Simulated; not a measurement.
## PbO (model structure): what the settings do to the optical spectrum

Aim: to see which settings the spectrum of PbO (model structure) depends on, and what each costs. The cell was made here by substitution or stacking, whether or not such a phase is known.

Program: an electronic-structure code. Level of theory: DFT, PBE, plane-wave PAW, default files, scalar-relativistic, independent-particle optical response without local fields. Results are calculated unless marked as measured.

## (1) Starting point

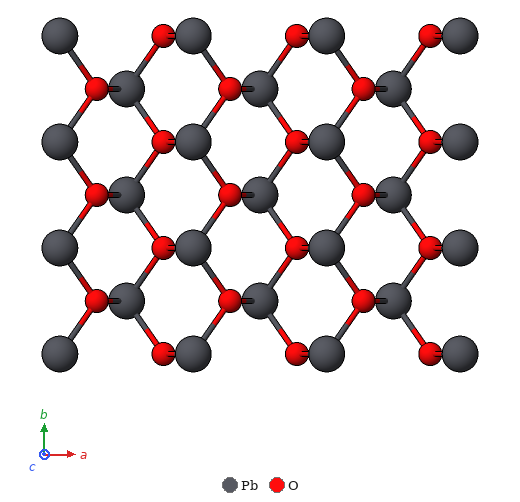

The cell as given, from above (lead dark grey, oxygen red). 3×3×1 cells are drawn. Some periodic images of atoms are drawn too.

The cell holds 4 atoms: 2 Pb and 2 O. Its edges and angles: a = 4.352 Å, b = 3.458 Å, c = 29.225 Å, α = 90.0°, β = 90.0°, γ = 90.0°. All Sn replaced by Pb in a single layer of SnO. Vacuum lies along c. The height across the vacuum is the one that the program set for its solve, not the one typed.

Structure file:

```cif
data_structure
_symmetry_space_group_name_H-M 'P 1'
_symmetry_Int_Tables_number 1
_cell_length_a 4.3517
_cell_length_b 3.4581
_cell_length_c 29.2253
_cell_angle_alpha 90.000
_cell_angle_beta 90.000
_cell_angle_gamma 90.000
_cell_volume 439.80
loop_
_atom_site_label
_atom_site_type_symbol
_atom_site_fract_x
_atom_site_fract_y
_atom_site_fract_z
_atom_site_occupancy
Pb1 Pb 0.00000 0.00000 0.36517 1
Pb2 Pb 0.50000 0.50000 0.27235 1
O3 O 0.27629 0.50000 0.34052 1
O4 O 0.77629 0.00000 0.29700 1
```

## (2) Relaxation

The structure was built or cut out here, so it is relaxed before any spectrum is computed.

This step: DFT, PBE, plane-wave PAW, default files, scalar-relativistic, relaxation.

input.yaml

```yaml
crystal:
  lattice:
    - [4.35171835, 0.0, 0.0]
    - [0.0, 3.45811003, 0.0]
    - [0.0, 0.0, 18.63175157]
  atoms:
    - { symbol: Pb, position: [0.0, 0.0, 0.57279589] }
    - { symbol: Pb, position: [0.5, 0.5, 0.42720411] }
    - { symbol: O, position: [0.276287, 0.5, 0.53413646] }
    - { symbol: O, position: [0.776287, 0.0, 0.46586354] }
  periodic: [true, true, false]
kpoints:
  mp_grid: { grid: [6, 8, 1] }
scf:
  occupations: { method: fermi_dirac, width: 0.05 }
hamiltonian:
  xc: pbe
  pseudopotentials: { kind: paw }
output:
  forces: true
  stress: true
relax:
  f_tol: 0.02
  max_steps: 50
  cell: {}
```

On the command line:

```
dft run input.yaml --threads 4 --pin off --max-ram 8192MiB --backend cpu --events-out ev --progress --plain --runs-dir out
```

Numbers of over 12 decimals in the logs are rounded to 6 here.

Output:

```text
[...]
cell:  # Å, volume = 393.0085 Å³
    - [3.753748, 0.0, 0.0]
    - [0.0, 3.582437, 0.0]
    - [0.0, 0.0, 29.225260]
  atoms:
    - { symbol: Pb, position: [-0.051651, 0.0, 0.365554] }
    - { symbol: Pb, position: [0.448349, 0.500000, 0.271968] }
    - { symbol: O, position: [0.327938, 0.500000, 0.347232] }
    - { symbol: O, position: [0.827938, 0.0, 0.290290] }
[key lines of the parts left out:]
SCF converged after 7 iterations
Free energy (F): -24946.945966 eV
Fermi energy:    -3.498310 eV
P = ½ c Tr σ = -0.0087 N/m
```

Run time: 47 s. Hardware: 4 threads of AMD EPYC 7R43, shared host; peak memory 0.81 GiB.

With the open boundary the program solves in a cell lengthened to 29.2 Å along the normal; volumes below are of that cell.

The steps of the relaxation:

| step | energy less that of the first step (eV) | largest force component (eV/Å) | volume (Å³) |
| --- | --- | --- | --- |
| 1 | 0.0000 | 0.2636 | 439.80 |
| 2 | -0.0601 | 0.1350 | 450.95 |
| 3 | -0.0717 | 0.1928 | 451.35 |
| 4 | -0.0830 | 0.1027 | 447.01 |
| 5 | -0.1254 | 0.0209 | 424.07 |
| 6 | -0.1504 | 0.1265 | 402.61 |
| 7 | -0.1568 | 0.0233 | 399.58 |
| 8 | -0.1583 | 0.0018 | 396.80 |
| 9* | -0.1548 | 0.0022 | 396.80 |
| 10 | -0.1568 | 0.0016 | 393.66 |
| 11* | -0.1557 | 0.0016 | 393.66 |
| 12 | -0.1560 | 0.0005 | 393.01 |
| 13* | -0.1558 | 0.0005 | 393.01 |

Relaxation steps marked * repeat the geometry before them on a plane-wave basis chosen anew for their cell, so energy and pressure can jump there.

The run keeps the 4 symmetry operations that it works with, so distortions that break them were not tested.

| cell as run | before | after | change |
| --- | --- | --- | --- |
| a (Å) | 4.352 | 3.754 | -13.7 % |
| b (Å) | 3.458 | 3.582 | +3.6 % |

The atoms that moved most (Å, along periodic axes as changes of fractional coordinates times the final cell, across vacuum about the mean position):

| atom | dx | dy | dz | length |
| --- | --- | --- | --- | --- |
| O3 | 0.194 | 0.000 | 0.196 | 0.276 |
| O4 | 0.194 | 0.000 | -0.196 | 0.276 |
| Pb1 | -0.194 | 0.000 | 0.011 | 0.194 |
| Pb2 | -0.194 | 0.000 | -0.011 | 0.194 |

The relaxed structure:

```xyz
4
Lattice="3.7537 0.0000 0.0000 0.0000 3.5824 0.0000 0.0000 0.0000 29.2253" Properties=species:S:1:pos:R:3
Pb   -0.1939    0.0000   10.6834
Pb    1.6830    1.7912    7.9483
O     1.2310    1.7912   10.1479
O     3.1079    0.0000    8.4838
```

The relaxation ends with a largest force component of 5.3e-4 eV/Å.

## (3) Spectrum

With the density converged, the vertical transitions are summed over the zone.

This step: DFT, PBE, plane-wave PAW, default files, scalar-relativistic, independent-particle optical response without local fields.

input.yaml

```yaml
crystal:
  lattice:
    - [3.7537475573, 0.0, 0.0]
    - [0.0, 3.5824368916, 0.0]
    - [0.0, 0.0, 17.74]
  atoms:
    - { symbol: Pb, position: [-0.0516505991, 0.0, 0.5770873861] }
    - { symbol: Pb, position: [0.4483494009, 0.5, 0.4229126139] }
    - { symbol: O, position: [0.3279375991, 0.5, 0.5469033318] }
    - { symbol: O, position: [0.8279375991, 0.0, 0.4530966682] }
kpoints:
  mp_grid: { grid: [7, 8, 1] }
scf:
  occupations: { method: fixed }
hamiltonian:
  xc: pbe
  pseudopotentials: { kind: paw }
output:
  optics:
    e_range: [0, 12]
    de: 0.05
    sigma: 0.1
    nscf_kmesh: { grid: [12, 14, 1] }
    bands: { spectra_wanted_up_to: 12 }
```

Output:

```text
[...]
Crystal: 4 atoms, lattice volume = 238.560 Å³
Basis set: ecut = 420 eV, 4649 PW (Γ)
Bands: 24, of which v1, the nominal top of the filled ones, is band 20 counted from 1 (19 counted from 0)
[...]
k-points: 20 of 56 (time reversal used)
[...]
SCF 1 converged in 9 iterations: F = -24946.945761 eV  dr2 = 3.63e-12
[...]
SCF converged after 9 iterations
Free energy (F): -24946.945761 eV
[...]
Fermi energy:    -0.618271 eV
[...]
(head of the table of spectra)
# eps_inf(xx yy zz) = 3.023263 3.194325 2.571772
# eps_inf_bands = all
# eps_inf_summed_bands(xx yy zz) = 2.931057 3.103357 2.478593
# eps_inf_completed(xx yy zz) = 3.023263 3.194325 2.571772
# k_sum = mesh_cells
# eps2_relative_error = 0.0010
# eps_inf_relative_error = 0.0039
# f_sum_n_eff(xx yy zz) = 18.362225 18.576322 18.295914 of n_electrons = 40.000000
# f_sum_n_eff_momentum_only(xx yy zz) = 13.993755 14.104906 13.992300
# n_bands = 58
# n_bands_set_by = photon_energy
# valid_up_to_ev = 17.504072
# evaluated_top_ev = 37.250000
# all_electron_strengths = true
# band_completion = completed
# lanczos_steps = 10
# wanted_up_to_ev = 12.000000
# change_inside_cells = 0.0011 (estimated)
```

It took 46 s on 4 threads; peak memory 1.6 GiB.

Read-outs, printed or worked out from the files:

| Quantity | Value |
| --- | --- |
| static polarisability along x | 2.856 Å |
| onset (0.5 % absorbance, or the direct gap if higher) | 2.585 eV |
| strongest absorbance peak | 3.719 eV |
| peak absorbance | 14.73 % |
| least direct gap on the mesh | 2.585 eV |
| bands summed | 58 |
| spectra valid up to | 17.50 eV |
| program's estimate of the k-sum error in Im epsilon | 0.1 % |
| electrons in the f-sum | 18.36 |

The absorbance of the free sheet has structure finer than the step of the table below, so its rows give means over 1 eV, whole bins alone (the curve runs from 0 to 12 eV). Peaks (eV: height): E ∥ x 3.7: 14.6, 4.6: 9.07, 5.7: 14.1, 7.2: 12.0, 10.1: 9.34; E ∥ y 3.7: 16.5, 5.7: 16.0, 6.8: 13.6, 7.7: 11.4, 10.1: 9.27.

Absorbance of the free sheet against photon energy; means over each step:

| photon energy (eV) | E ∥ x (%) | E ∥ y (%) |
| --- | --- | --- |
| 1 | 0 | 0 |
| 2 | 0.0233 | 3.9e-4 |
| 3 | 4.94 | 5.10 |
| 4 | 9.83 | 11.8 |
| 5 | 7.80 | 8.77 |
| 6 | 9.30 | 9.74 |
| 7 | 10.4 | 11.2 |
| 8 | 7.45 | 9.78 |
| 9 | 5.95 | 5.19 |
| 10 | 7.32 | 7.35 |
| 11 | 4.96 | 4.79 |

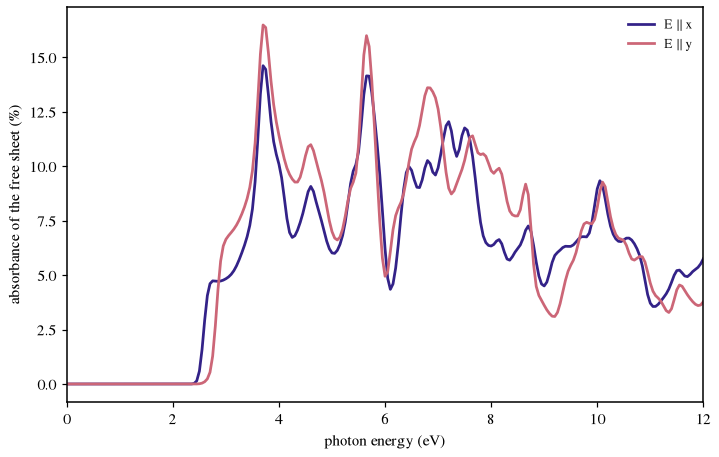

Absorbance of the free sheet against photon energy.

## (4) Line width, 0.03 eV

The broadening is typed; it stands in for lifetimes and for the finite mesh, and it sets peak heights.

input.yaml, as its differences from that of step 3:

```diff
@@ -21,3 +21,3 @@
     de: 0.05
-    sigma: 0.1
+    sigma: 0.03
     nscf_kmesh: { grid: [12, 14, 1] }
```

Output:

```text
[...]
Crystal: 4 atoms, lattice volume = 238.560 Å³
Basis set: ecut = 420 eV, 4649 PW (Γ)
Bands: 24, of which v1, the nominal top of the filled ones, is band 20 counted from 1 (19 counted from 0)
[...]
k-points: 20 of 56 (time reversal used)
[...]
SCF 1 converged in 9 iterations: F = -24946.945761 eV  dr2 = 3.63e-12
[...]
SCF converged after 9 iterations
Free energy (F): -24946.945761 eV
[...]
Fermi energy:    -0.618271 eV
[...]
(head of the table of spectra)
# eps_inf(xx yy zz) = 3.022729 3.193775 2.571627
# eps_inf_bands = all
# eps_inf_summed_bands(xx yy zz) = 2.928346 3.100598 2.476275
# eps_inf_completed(xx yy zz) = 3.022729 3.193775 2.571627
# k_sum = mesh_cells
# eps2_relative_error = 0.0008
# eps_inf_relative_error = 0.0039
# f_sum_n_eff(xx yy zz) = 18.087577 18.292754 18.048019 of n_electrons = 40.000000
# f_sum_n_eff_momentum_only(xx yy zz) = 13.827461 13.944010 13.853915
# n_bands = 57
# n_bands_set_by = photon_energy
# valid_up_to_ev = 17.685219
# evaluated_top_ev = 36.550000
# all_electron_strengths = true
# band_completion = completed
# lanczos_steps = 10
# wanted_up_to_ev = 12.000000
# change_inside_cells = 0.0014 (estimated)
```

Wall time 49 s (4 threads); peak memory 1.6 GiB; 3.2 min of CPU time.

Read-outs, printed or worked out from the files:

| Item | Value |
| --- | --- |
| static polarisability along x | 2.855 Å |
| strongest absorbance peak | 3.703 eV |
| peak absorbance | 17.84 % |
| bands summed | 57 |
| spectra valid up to | 17.69 eV |
| program's estimate of the k-sum error in Im epsilon | 0.08 % |
| electrons in the f-sum | 18.09 |

The absorbance of the free sheet, E ∥ x has structure finer than the step of the table below, so its rows give means over 0.5 eV, whole bins alone (the curve runs from 0 to 12 eV). Peaks (eV: height): base run 3.70: 14.6, 4.60: 9.07, 5.65: 14.1, 7.20: 12.0, 10.05: 9.34; line width, 0.03 eV 3.70: 17.8, 4.60: 10.7, 5.70: 16.0, 6.80: 11.4, 7.20: 13.1, 7.45: 12.8, 10.05: 10.2.

The runs together, line E ∥ x. The absorbance of the free sheet, E ∥ x by photon energy; means over each step:

| photon energy (eV) | base run (%) | line width, 0.03 eV (%) |
| --- | --- | --- |
| 2.0 | 0 | 0 |
| 2.5 | 1.63 | 1.64 |
| 3.0 | 4.96 | 4.93 |
| 3.5 | 9.30 | 9.43 |
| 4.0 | 10.0 | 9.85 |
| 4.5 | 7.99 | 8.01 |
| 5.0 | 6.64 | 6.54 |
| 5.5 | 11.2 | 11.4 |
| 6.0 | 7.61 | 7.31 |
| 6.5 | 9.11 | 9.16 |
| 7.0 | 10.6 | 10.8 |
| 7.5 | 10.8 | 10.8 |
| 8.0 | 6.67 | 6.60 |
| 8.5 | 6.34 | 6.35 |
| 9.0 | 5.38 | 5.32 |
| 9.5 | 6.41 | 6.42 |
| 10.0 | 8.00 | 8.02 |
| 10.5 | 6.64 | 6.63 |
| 11.0 | 4.36 | 4.31 |
| 11.5 | 4.81 | 4.80 |

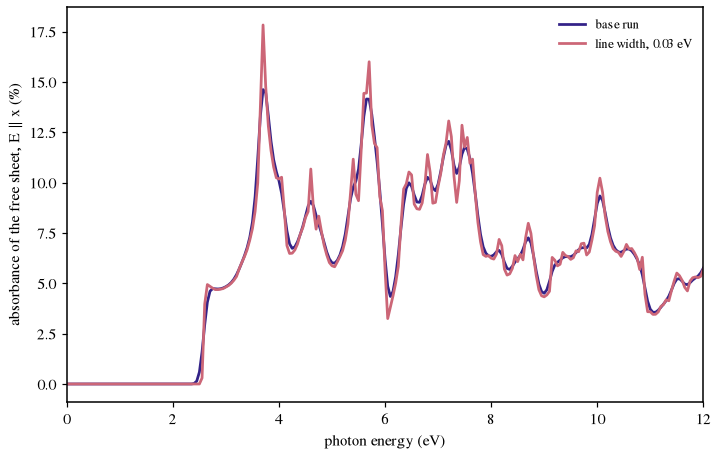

Absorbance of the free sheet, E ∥ x against photon energy.

The static polarisability stays at 2.86 Å, the least direct gap stays at 2.58 eV, the onset stays at 2.58 eV and the strongest peak goes from 3.72 to 3.70 eV, at about the same cost.

## (5) Biaxial strain, x -4.0 %, y -4.0 %

Deforming the cell changes overlaps and with them gaps and oscillator strengths.

input.yaml, the sections that differ from step 4:

```yaml
crystal:
  lattice:
    - [3.603597655, 0.0, 0.0]
    - [0.0, 3.4391394159, 0.0]
    - [0.0, 0.0, 17.74]
  atoms:
    - { symbol: Pb, position: [-0.0516505991, 0.0, 0.5770873861] }
    - { symbol: Pb, position: [0.4483494009, 0.5, 0.4229126139] }
    - { symbol: O, position: [0.3279375991, 0.5, 0.5469033318] }
    - { symbol: O, position: [0.8279375991, 0.0, 0.4530966682] }
output:
  optics:
    e_range: [0, 12]
    de: 0.05
    sigma: 0.1
    nscf_kmesh: { grid: [14, 14, 1] }
    bands: { spectra_wanted_up_to: 12 }
# kpoints, scf, hamiltonian: as in step 4
```

Output:

```text
[...]
Crystal: 4 atoms, lattice volume = 219.857 Å³
Basis set: ecut = 420 eV, 4257 PW (Γ)
Bands: 24, of which v1, the nominal top of the filled ones, is band 20 counted from 1 (19 counted from 0)
[...]
k-points: 20 of 56 (time reversal used)
[...]
SCF 1 converged in 9 iterations: F = -24946.782172 eV  dr2 = 7.97e-12
[...]
SCF converged after 9 iterations
Free energy (F): -24946.782172 eV
[...]
Fermi energy:    -0.263943 eV
[...]
(head of the table of spectra)
# eps_inf(xx yy zz) = 3.084689 3.245265 2.584459
# eps_inf_bands = all
# eps_inf_summed_bands(xx yy zz) = 2.982651 3.145002 2.482154
# eps_inf_completed(xx yy zz) = 3.084689 3.245265 2.584459
# k_sum = mesh_cells
# eps2_relative_error = 0.0011
# eps_inf_relative_error = 0.0039
# f_sum_n_eff(xx yy zz) = 18.255838 18.489726 18.184192 of n_electrons = 40.000000
# f_sum_n_eff_momentum_only(xx yy zz) = 13.812910 13.981736 13.885279
# n_bands = 55
# n_bands_set_by = photon_energy
# valid_up_to_ev = 17.727218
# evaluated_top_ev = 38.000000
# all_electron_strengths = true
# band_completion = completed
# lanczos_steps = 11
# wanted_up_to_ev = 12.000000
# change_inside_cells = 0.0021 (estimated)
```

Run time: 46 s. Hardware: 4 threads; peak memory 1.5 GiB.

Numbers from this step:

| Quantity | Value |
| --- | --- |
| static polarisability along x | 2.943 Å |
| onset (0.5 % absorbance, or the direct gap if higher) | 2.634 eV |
| strongest absorbance peak | 6.013 eV |
| peak absorbance | 16.12 % |
| least direct gap on the mesh | 2.634 eV |
| bands summed | 55 |
| spectra valid up to | 17.73 eV |
| program's estimate of the k-sum error in Im epsilon | 0.11 % |
| electrons in the f-sum | 18.26 |

The atoms keep their fractional positions in the strained cell; they aren't relaxed.

The absorbance of the free sheet, E ∥ x has structure finer than the step of the table below, so its rows give means over 0.5 eV, whole bins alone (the curve runs from 0 to 12 eV). Peaks (eV: height): base run 3.70: 14.6, 4.60: 9.07, 5.65: 14.1, 7.20: 12.0, 10.05: 9.34; biaxial strain, x -4.0 %, y -4.0 % 3.85: 15.0, 6.00: 16.1, 8.15: 12.1, 10.40: 11.1.

The runs together, line E ∥ x. Table of absorbance of the free sheet, E ∥ x by photon energy; means over each step:

| photon energy (eV) | base run (%) | biaxial strain, x -4.0 %, y -4.0 % (%) |
| --- | --- | --- |
| 2.0 | 0 | 0 |
| 2.5 | 1.63 | 1.23 |
| 3.0 | 4.96 | 5.10 |
| 3.5 | 9.30 | 7.35 |
| 4.0 | 10.0 | 11.7 |
| 4.5 | 7.99 | 7.56 |
| 5.0 | 6.64 | 7.76 |
| 5.5 | 11.2 | 9.17 |
| 6.0 | 7.61 | 13.8 |
| 6.5 | 9.11 | 5.75 |
| 7.0 | 10.6 | 9.73 |
| 7.5 | 10.8 | 10.3 |
| 8.0 | 6.67 | 11.3 |
| 8.5 | 6.34 | 8.29 |
| 9.0 | 5.38 | 6.96 |
| 9.5 | 6.41 | 7.10 |
| 10.0 | 8.00 | 7.41 |
| 10.5 | 6.64 | 9.80 |
| 11.0 | 4.36 | 7.18 |
| 11.5 | 4.81 | 4.44 |

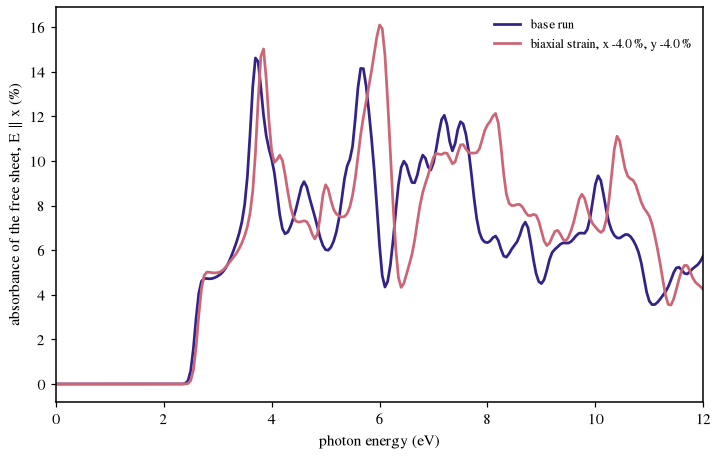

Absorbance of the free sheet, E ∥ x against photon energy.

The static polarisability goes from 2.86 to 2.94 Å, the least direct gap goes from 2.58 to 2.63 eV, the onset goes from 2.58 to 2.63 eV and the strongest peak, at 3.72 eV before, now lies at 6.01 eV (another peak of like height takes the lead), at about the same cost.

## (6) One more variant

In this try the input is made faulty on purpose, to show what that does.

input.yaml, as its differences from that of step 5:

```diff
@@ -2,4 +2,4 @@
   lattice:
-    - [3.603597655, 0.0, 0.0]
-    - [0.0, 3.4391394159, 0.0]
+    - [3.7537475573, 0.0, 0.0]
+    - [0.0, 3.5824368916, 0.0]
     - [0.0, 0.0, 17.74]
@@ -14,2 +14,3 @@
   occupations: { method: fixed }
+  max_iter: 60
 hamiltonian:
@@ -21,4 +22,4 @@
     de: 0.05
-    sigma: 0.1
-    nscf_kmesh: { grid: [14, 14, 1] }
+    sigma: 1.5
+    nscf_kmesh: { grid: [12, 14, 1] }
     bands: { spectra_wanted_up_to: 12 }
```

Output:

```text
[...]
Crystal: 4 atoms, lattice volume = 238.560 Å³
Basis set: ecut = 420 eV, 4649 PW (Γ)
Bands: 24, of which v1, the nominal top of the filled ones, is band 20 counted from 1 (19 counted from 0)
Symmetry: 4 space group operations
[...]
k-points: 20 of 56 (time reversal used)
[...]
SCF iter   1: F=—  HF=-24946.942097 eV  |F-HF|=—  |Δ(HF+E_count)|=         —  Δρ=1.02e-3  dr2=2.33e-3  ethr=1.77e-3  ⟨swp⟩=5.0  Hψ=2147  notcnv=0  defer=34
[...]
SCF iter   9: F=-24946.945761 eV  HF=-24946.945761 eV  |F-HF|=1.09e-11  |Δ(HF+E_count)|=  6.55e-11  Δρ=3.74e-8  dr2=3.63e-12  ethr=1.00e-12  ⟨swp⟩=8.1  Hψ=2236  notcnv=0
SCF 1 converged in 9 iterations: F = -24946.945761 eV  dr2 = 3.63e-12
[...]
NSCF: frozen V_eff on 56 k-points
[...]
output.optics: what the bands over the 79 summed would add to eps1, eps2 and the energy-loss function is held between a lower and an upper bound (7 Lanczos steps). eps1, eps2 and their loss function (loss_summed_bands) are given on every row as the summed bands alone make them. Along an axis, on a row where the two bounds hold the loss function to about 1 % of the greater of itself and 0.5 % of |1/eps|, its cell (loss_completed) is given, with the completed eps1 and eps2 that it is formed of (a cell that is left empty reads nan in the table and null in the record). The two bounds hold it so along every axis on all 241 rows up to 12.000 eV. [rest of the remark cut]
SCF converged after 9 iterations
Free energy (F): -24946.945761 eV
[...]
Internal energy: -24946.945761 eV  (E = F + TS)
E sigma→0 (E₀):  -24946.945761 eV
Fermi energy:    -0.618271 eV
[...]
--- Band table (eV; the first three rows and the last of 20) ---
  k-point 0: bands = [... 16 lower, -2.7818, -1.8164, -1.5665, -0.6183, 2.6161, 2.8657, 4.3160, 4.8749]
  k-point 1: bands = [... 16 lower, -2.6827, -1.6372, -1.5474, -0.6701, 2.8001, 3.0131, 4.4505, 5.0532]
  k-point 2: bands = [... 16 lower, -2.4017, -1.5494, -1.2114, -0.8258, 3.1466, 3.2706, 4.0112, 4.7396]
  k-point 19: bands = [... 16 lower, -2.8790, -2.8790, -1.3381, -1.3381, 3.8451, 3.8451, 4.3250, 4.3250]
```

It took 52 s on 4 threads; peak memory 1.6 GiB.

The run finished. A setting was moved off its sound value on purpose, so it serves as a test and not as the result.

The fault put into the input: lines several electronvolts wide (output.optics.sigma = 1.5).

The base run's input doesn't have this fault.

The static polarisability goes from 2.86 to 3.09 Å, the least direct gap stays at 2.58 eV and the strongest peak, at 3.72 eV before, now lies at 6.48 eV, at about the same cost. The lines are 1.5 eV wide here and 0.1 eV there, which moves peaks by itself.

The absorbance of the free sheet, E ∥ x has structure finer than the step of the table below, so its rows give means over 0.5 eV, whole bins alone (the curve runs from 0 to 12 eV). Peaks (eV: height): sound run 3.70: 14.6, 4.60: 9.07, 5.65: 14.1, 7.20: 12.0, 10.05: 9.34; this run 6.50: 9.34.

The runs together, line E ∥ x. The absorbance of the free sheet, E ∥ x by photon energy; means over each step:

| photon energy (eV) | sound run (%) | this run (%) |
| --- | --- | --- |
| 0.5 | 0 | 0.0266 |
| 1.0 | 0 | 0.147 |
| 1.5 | 0 | 0.501 |
| 2.0 | 0 | 1.27 |
| 2.5 | 1.63 | 2.57 |
| 3.0 | 4.96 | 4.27 |
| 3.5 | 9.30 | 6.02 |
| 4.0 | 10.0 | 7.44 |
| 4.5 | 7.99 | 8.35 |
| 5.0 | 6.64 | 8.85 |
| 5.5 | 11.2 | 9.11 |
| 6.0 | 7.61 | 9.28 |
| 6.5 | 9.11 | 9.34 |
| 7.0 | 10.6 | 9.22 |
| 7.5 | 10.8 | 8.85 |
| 8.0 | 6.67 | 8.26 |
| 8.5 | 6.34 | 7.62 |
| 9.0 | 5.38 | 7.08 |
| 9.5 | 6.41 | 6.72 |
| 10.0 | 8.00 | 6.46 |
| 10.5 | 6.64 | 6.21 |
| 11.0 | 4.36 | 5.93 |
| 11.5 | 4.81 | 5.67 |

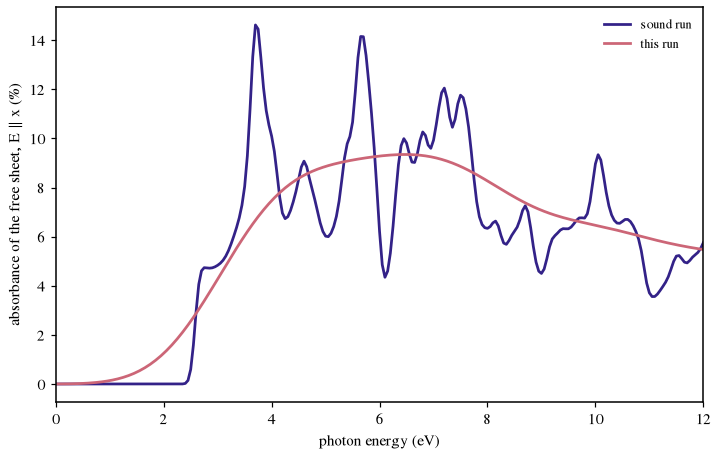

Absorbance of the free sheet, E ∥ x against photon energy.

[end of part 1 of 2]

[Logs are printed without paths, hosts, clocks, repeated set-up lines and the standing remarks that a program may print on its own settings, such as how far it seeks lower states.]

[Hosts, paths, dates, database ids (printed as entryN), source tags and the programs' standing remarks are cut or masked in the printed files.]
